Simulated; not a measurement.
# AlRu: Eliashberg function

AlRu, cubic, space group Pm3̄m (No. 221), a = 3.004 Å. Computed with PBE: phonons by linear response on 4 × 4 × 4 wavevectors and couplings interpolated to a 24 × 24 × 24 mesh, at the computed lattice constants.

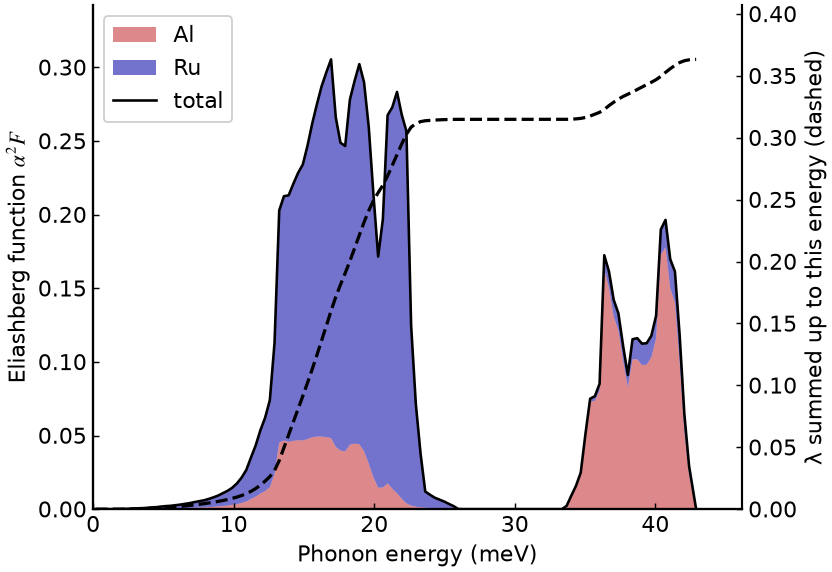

α²F counts the phonons at each energy, weighted by how strongly they scatter electrons at the Fermi level; λ is twice the integral of α²F(ω)/ω. The dashed line ends at λ = 0.36. Phonons under 17.6 meV supply half of it. Ru accounts for 75 % of λ. The logarithmic mean of the phonon energies, weighted by the coupling, is 18.4 meV. With μ* = 0.1 for the Coulomb repulsion the Allen–Dynes formula turns these numbers into a superconducting transition near 0.5 K, an estimate that depends strongly on λ and μ*.

Run time: 50 s on 1 × NVIDIA GB200 (shared by up to 2 runs) with 16 threads of Arm Neoverse V2, shared host (DFPT phonons and electron-phonon coupling, PBE, AlRu, 2 atoms, k-mesh 16×16×16, cutoff 420 eV, q-mesh 4×4×4, dense mesh 24×24×24).
